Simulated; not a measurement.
# GdNi: which magnetic order is lowest, part 2 of 2

Does GdNi prefer parallel or opposed moments?

Plane-wave spin-polarised DFT; first run at PBEsol with U = 6 eV on Gd f; each input names its own settings.

So far, largest site moment (μB): step 2 (run 1 (ferro ++++)) 7.12; step 3 (antiferromagnetic, start moments [7.0, -7.0, 1.0, -1.0] μB …) 7.07.

### Step 4. Run 3 (antiferro +−−+)

Level of this step: PBEsol with U = 6 eV on Gd f; plane-wave spin-polarised DFT, collinear, default PAW files, self-consistent single point.

The density is converged from the given moments; the state reached depends on that start.

File input.yaml:

```yaml
crystal:
  lattice:
    - [1.889, -5.1825, 0.0]
    - [1.889, 5.1825, 0.0]
    - [0.0, 0.0, 4.221]
  atoms:
    - { symbol: Gd, position: [0.86, 0.14, 0.25], spin: 7.0 }
    - { symbol: Gd, position: [0.14, 0.86, 0.75], spin: -7.0 }
    - { symbol: Ni, position: [0.572, 0.428, 0.25], spin: -1.0 }
    - { symbol: Ni, position: [0.428, 0.572, 0.75], spin: 1.0 }
magnetization:
  spin_polarized: true
kpoints:
  mp_grid: { grid: [10, 10, 10] }
hamiltonian:
  xc: pbesol
  hubbard: { sites: [{ species: Gd, l: f, u_eff: 6.0 }] }
scf:
  occupations: { method: fermi_dirac, width: 0.05 }
  lower_state_search: "off"
checkpoint:
  write: ground.run
  compress: false
  write_wavefunctions: false
  write_every: 100000
```

The run is started by

```bash
$ dft run input.yaml --threads 4 --pin off --max-ram 8192MiB --backend cpu --events-out ev --progress --plain --runs-dir out
```

Numbers of over 12 decimals in the logs are rounded to 6 here.

The program printed:

```text
[...]
Crystal: 4 atoms, lattice volume = 82.645 Å³
Basis set: ecut = 420 eV, 1637 PW (Γ)
Bands: 53, of which v1, the nominal top of the filled ones, is band 36 counted from 1 (35 counted from 0)
Symmetry: 4 space group operations
[...]
k-points: 186 of 1000 (time reversal used)
[...]
Starting moments: Σ|m| = 16 μB on 4 of 4 sites
[...]
Absolute magnetization: 14.5447 μB (∫|ρ↑−ρ↓|, with the PAW one-centre terms)
[...]
Per-site moments (μB) at R_I (Å): [(7.069842, 1.195311), (-7.069842, 1.195311), (0.011506, 1.066290), (-0.011506, 1.066290)]
Free energy (F): -30067.039467 eV
[...]
Internal energy: -30067.013626 eV  (E = F + TS)
E sigma→0 (E₀):  -30067.026546 eV
Entropy (-TS):   -0.025841 eV (-6.460 meV/atom)
Fermi energy:    14.461986 eV
[...]
Occupation matrices written to <dir>
[key lines of the parts left out:]
SCF converged after 20 iterations
Magnetization: -0.0000 μB (36.0000 up, 36.0000 down)
```

The job ended after 96 s (4 threads of Arm Neoverse V1, shared host; peak memory 1.5 GiB; 6.3 min of CPU time).

Site moment by atom:

```csv
atom,site moment (μB)
Gd1,7.07
Gd2,-7.07
Ni3,0.01
Ni4,-0.01
```

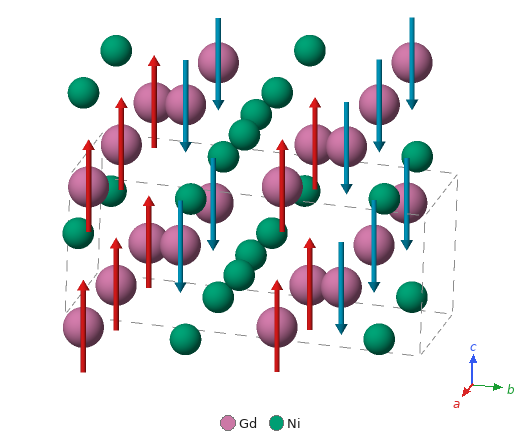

Site moment as arrows, the longest 7.07 μB. Up and down stand for the sign. Arrows give size and sign along the axis of quantisation, drawn up and down the page. The two directions have two colours. 2×1×2 conventional cells are drawn. Some periodic images of atoms are drawn too.

The run ends antiferromagnetic, with moments up to 7.07 μB; some typed moments fell under 0.15 μB, 8.31 meV an atom above the first run in free energy.

### Step 5. Run 4 (antiferro q=(0,1/2,0) +−+−−+−+)

Wavevectors q are in fractions of the reciprocal vectors of the first cell as typed.

This order needs a doubled cell of 8 atoms.

input.yaml, the sections that differ from step 4:

```yaml
crystal:
  lattice:
    - [1.889, -5.1825, 0.0]
    - [3.778, 10.365, 0.0]
    - [0.0, 0.0, 4.221]
  atoms:
    - { symbol: Gd, position: [0.86, 0.07, 0.25], spin: 7.0 }
    - { symbol: Gd, position: [0.86, 0.57, 0.25], spin: -7.0 }
    - { symbol: Gd, position: [0.14, 0.43, 0.75], spin: 7.0 }
    - { symbol: Gd, position: [0.14, 0.93, 0.75], spin: -7.0 }
    - { symbol: Ni, position: [0.572, 0.214, 0.25], spin: -1.0 }
    - { symbol: Ni, position: [0.572, 0.714, 0.25], spin: 1.0 }
    - { symbol: Ni, position: [0.428, 0.286, 0.75], spin: -1.0 }
    - { symbol: Ni, position: [0.428, 0.786, 0.75], spin: 1.0 }
kpoints:
  mp_grid: { grid: [10, 5, 10] }
# magnetization, hamiltonian, scf, checkpoint: as in step 4
```

The program printed:

```text
[...]
Crystal: 8 atoms, lattice volume = 165.290 Å³
Basis set: ecut = 420 eV, 3251 PW (Γ)
Bands: 106, of which v1, the nominal top of the filled ones, is band 72 counted from 1 (71 counted from 0)
Symmetry: 4 space group operations
[...]
k-points: 156 of 500
[...]
Starting moments: Σ|m| = 32 μB on 8 of 8 sites
[...]
Per-site moments (μB) at R_I (Å): [(7.093590, 1.195311), (-7.093589, 1.195311), (7.093590, 1.195311), (-7.093589, 1.195311), (-0.055534, 1.066290), (0.055532, 1.066290), (-0.055534, 1.066290), (0.055532, 1.066290)]
Free energy (F): -60134.114704 eV
[...]
Internal energy: -60134.064716 eV  (E = F + TS)
E sigma→0 (E₀):  -60134.089710 eV
Entropy (-TS):   -0.049988 eV (-6.249 meV/atom)
Fermi energy:    14.463702 eV
[...]
Occupation matrices written to <dir>
[key lines of the parts left out:]
SCF converged after 23 iterations
Magnetization: 0.0000 μB (72.0000 up, 72.0000 down)
```

Run time: 4.1 min. Hardware: 4 threads; peak memory 4.2 GiB; 16 min of CPU time.

The run ends antiferromagnetic, with moments up to 7.09 μB; some typed moments fell under 0.15 μB, 3.83 meV an atom above the first run in free energy.

### Step 6. Order 5, typed as antiferro q=(0,1/2,0) +−+−+−−+

The cell is doubled to 8 atoms to hold this order.

Edit input.yaml of step 5 so:

```diff
@@ -10,4 +10,4 @@
     - { symbol: Gd, position: [0.14, 0.93, 0.75], spin: -7.0 }
-    - { symbol: Ni, position: [0.572, 0.214, 0.25], spin: -1.0 }
-    - { symbol: Ni, position: [0.572, 0.714, 0.25], spin: 1.0 }
+    - { symbol: Ni, position: [0.572, 0.214, 0.25], spin: 1.0 }
+    - { symbol: Ni, position: [0.572, 0.714, 0.25], spin: -1.0 }
     - { symbol: Ni, position: [0.428, 0.286, 0.75], spin: -1.0 }
```

The program printed:

```text
Gd: projections on atomic orbitals take those of the free atom [Kr 4d10] 4f7 5s2 5p6 5d1 6s2, of charge +0.00 (hamiltonian.pseudopotentials.projection_atoms); the dataset's partial waves leave at most 2.5e-4 of an orbital's norm unspanned inside its sphere
Ni: projections on atomic orbitals take those of the free atom [Ne] 3s2 3p6 3d8 4s2, of charge +0.00 (hamiltonian.pseudopotentials.projection_atoms); the dataset's partial waves leave at most 1.6e-6 of an orbital's norm unspanned inside its sphere
Engine: dft, aarch64-unknown-linux-gnu
Pseudopotentials: kind: paw
[...]
SCF iter  22: F=—  HF=-60134.114704 eV  |F-HF|=—  |Δ(HF+E_count)|=  9.60e-10  Δρ=5.49e-6 (↑5.49e-6 ↓5.49e-6)  dr2=1.52e-7  dr2_m=3.12e-10  M=-0.000 μB ∫|m|=29.562 μB  β_m=0.59  ethr=6.94e-11  ⟨swp⟩=3.6  Hψ=78715  notcnv=0
iter 23 met the thresholds in force, and the SCF goes on: an eigenvalue changes by 0.72 meV, over its tolerance of 0.50 meV (output.eigenvalues, Limitations)
SCF iter  23: F=-60134.114704 eV  HF=-60134.114704 eV  |F-HF|=2.62e-8  |Δ(HF+E_count)|=   9.60e-9  Δρ=2.44e-6 (↑2.20e-6 ↓2.44e-6)  dr2=2.68e-8  dr2_m=3.80e-10  M=-0.000 μB ∫|m|=29.562 μB  β_m=0.48  ethr=6.94e-11  ⟨swp⟩=1.2  Hψ=66470  notcnv=0
```

It took 6.5 min on 4 threads; peak memory 4.4 GiB.

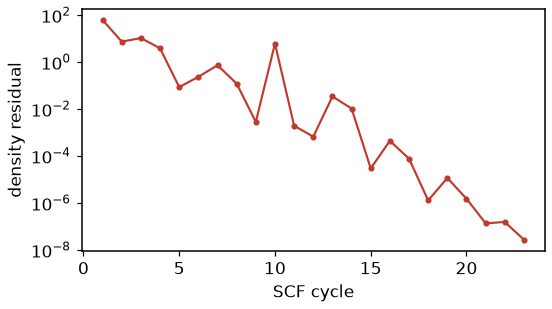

Residual by cycle in this run.

The run was cut off at its time limit.

After 23 cycles the residual stands at 2.7e-8.

### Step 7. Run 6 (antiferro q=(0,1/2,1/2) +−+−−+−+)

A self-consistent run from these starting moments shows which magnetic state they lead to.

The cell is doubled to 8 atoms to hold this order.

This run holds the same structure in another cell (c 4.221 → 6.946 Å, α 90.0 → 37.4°, β 90.0 → 127.4°).

input.yaml, the sections that differ from step 6:

```yaml
crystal:
  lattice:
    - [1.889, -5.1825, 0.0]
    - [3.778, 10.365, 0.0]
    - [1.889, 5.1825, 4.221]
  atoms:
    - { symbol: Gd, position: [0.86, 0.945, 0.25], spin: 7.0 }
    - { symbol: Gd, position: [0.86, 0.445, 0.25], spin: -7.0 }
    - { symbol: Gd, position: [0.14, 0.055, 0.75], spin: 7.0 }
    - { symbol: Gd, position: [0.14, 0.555, 0.75], spin: -7.0 }
    - { symbol: Ni, position: [0.572, 0.089, 0.25], spin: -1.0 }
    - { symbol: Ni, position: [0.572, 0.589, 0.25], spin: 1.0 }
    - { symbol: Ni, position: [0.428, 0.911, 0.75], spin: -1.0 }
    - { symbol: Ni, position: [0.428, 0.411, 0.75], spin: 1.0 }
# magnetization, kpoints, hamiltonian, scf, checkpoint: as in step 6
```

The program printed:

```text
[...]
Per-site moments (μB) at R_I (Å): [(7.087296, 1.195311), (-7.087296, 1.195311), (7.087296, 1.195311), (-7.087296, 1.195311), (-0.028159, 1.066290), (0.028159, 1.066290), (-0.028159, 1.066290), (0.028159, 1.066290)]
Free energy (F): -60134.105452 eV
[...]
Internal energy: -60134.054170 eV  (E = F + TS)
E sigma→0 (E₀):  -60134.079811 eV
Entropy (-TS):   -0.051282 eV (-6.410 meV/atom)
Fermi energy:    14.462217 eV
[...]
Occupation matrices written to <dir>
[key lines of the parts left out:]
SCF converged after 19 iterations
Magnetization: 0.0000 μB (72.0000 up, 72.0000 down)
```

Run time: 3.1 min. Hardware: 4 threads; peak memory 5.7 GiB.

The run ends antiferromagnetic, with moments up to 7.09 μB; some typed moments fell under 0.15 μB, 4.99 meV an atom above the first run in free energy.

### Step 8. Energies of the orders

Lowest of the starts tried; no proof of the ground state; magnetic atoms are those with over 0.25 μB in the lowest state with moments; «order kept» is no where a typed moment turned over or fell under 0.15 μB. Ranking, by row:

```csv
typed order,final state,order kept,energy over the lowest (meV an atom),energy (meV a magnetic atom),largest moment (μB),net moment (μB a cell),atoms
ferro ++++,ferromagnetic,no,0,0,7.124,14.68,4
"antiferro q=(0,1/2,0) +-+--+-+",antiferromagnetic,no,3.834,7.668,7.094,0,8
"antiferro q=(0,1/2,1/2) +-+--+-+",antiferromagnetic,no,4.99,9.981,7.087,0,8
antiferro +--+,antiferromagnetic,no,8.305,16.61,7.07,0,4
antiferro +-+-,antiferromagnetic,no,8.305,16.61,7.07,0,4
```

### Step 9. Outcome

```json
{"lowest state found": "ferromagnetic (typed ferro ++++)", "largest site moment in that state": "7.12 μB", "net moment a cell in that state": "14.7 μB", "next state": "antiferromagnetic, 7.67 meV a magnetic atom higher"}
```

**Reading.** Of the runs that finished, the ferromagnetic state from the start «ferro ++++» lies lowest, with moments up to 7.12 μB, 7.7 meV a magnetic atom below the next, an antiferromagnetic state. Not in the ranking, since the run did not finish: «antiferro q=(0,1/2,0) +−+−+−−+».

Caveats: Only free energies at a smearing of 0.05 eV are compared; with states at the Fermi level the differences shift at zero width. Only 4 distinct collinear end states were compared; further patterns, canted and longer-period orders are not in the ranking. The cell is a database entry; whether it is the phase that this substance takes at low temperature was not checked, so the results belong to this structure alone. The program's own search for lower states was off in the run that this rests on. The 4f shell is half filled, so it carries no orbital moment to first order.

[Logs and program files are shortened in this print: banners, set-up blocks, solver, clock and traceback lines can be left out without a mark of their own.]

[Logs are printed without paths, hosts, clocks, repeated set-up lines and the standing remarks that a program may print on its own settings, such as how far it seeks lower states.]

[Hosts, paths, dates, database ids (printed as entryN), source tags and the programs' standing remarks are cut or masked in the printed files.]

[Where a cell is said to come from a database of computed structures, the database is the Materials Project.]
